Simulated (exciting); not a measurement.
# The Cl L₂,₃ absorption edge of Sr₂NCl from the Bethe–Salpeter equation

Sr₂NCl in the trigonal space group R3̄m; a = 3.889 Å and c = 20.898 Å. The absorbing Cl atom has six Sr at 3.10 Å as nearest neighbours. The Cl L₂,₃ edge comes from the Bethe–Salpeter equation on LDA bands in exciting, an all-electron program, with 42 empty bands on 3 × 3 × 3 k-points and a Lorentzian half width of 0.45 eV. The curves differ in how much of the interaction between the excited electron and the core hole they keep.

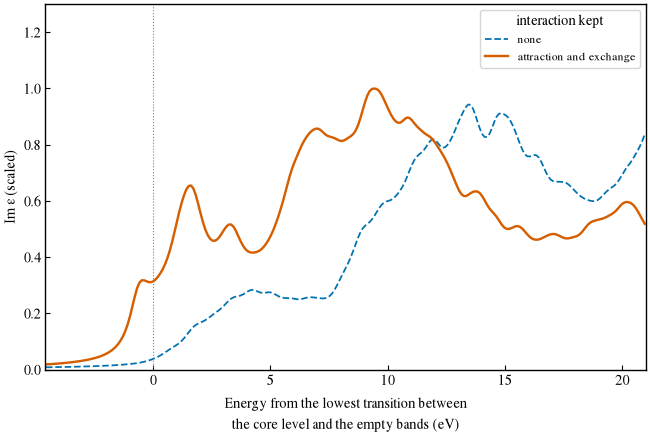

In the range drawn the curve without any interaction is highest at 13.5 and 14.8 eV, the one with the full interaction at 9.4 eV. Of the absorption drawn, the part below 3 eV rises from 4 to 14 %: the attraction between the electron and the hole moves weight down. The small maximum at −0.4 eV lies under the onset: there the electron is bound to the core hole. On 27 k-points such energies aren't converged. Small wiggles at higher energy come partly from the coarse mesh. Absolute edge energies aren't given, since Kohn–Sham levels miss them by far.

Values given without a source come from calculations.

Wall times in the study that this comes from, which may hold more runs than are used here (exciting, LDA, LAPW, Sr2NCl, 4 atoms, k-mesh 3×3×3), on shared hosts:

| run | empty bands | hardware | runs | wall time |
| --- | --- | --- | --- | --- |
| SCF | – | 4 MPI ranks of Arm Neoverse V2 | 2 | 22 s each |
| core-level BSE | 42 | 4 MPI ranks of Arm Neoverse V2 | 1 | 27 min |
| independent-particle core spectrum, from stored matrix elements | 42 | 4 threads of Arm Neoverse V2 | 1 | 1.5 s |

Each time is that of one step. Some steps read the files of earlier runs, which need not all be listed here.
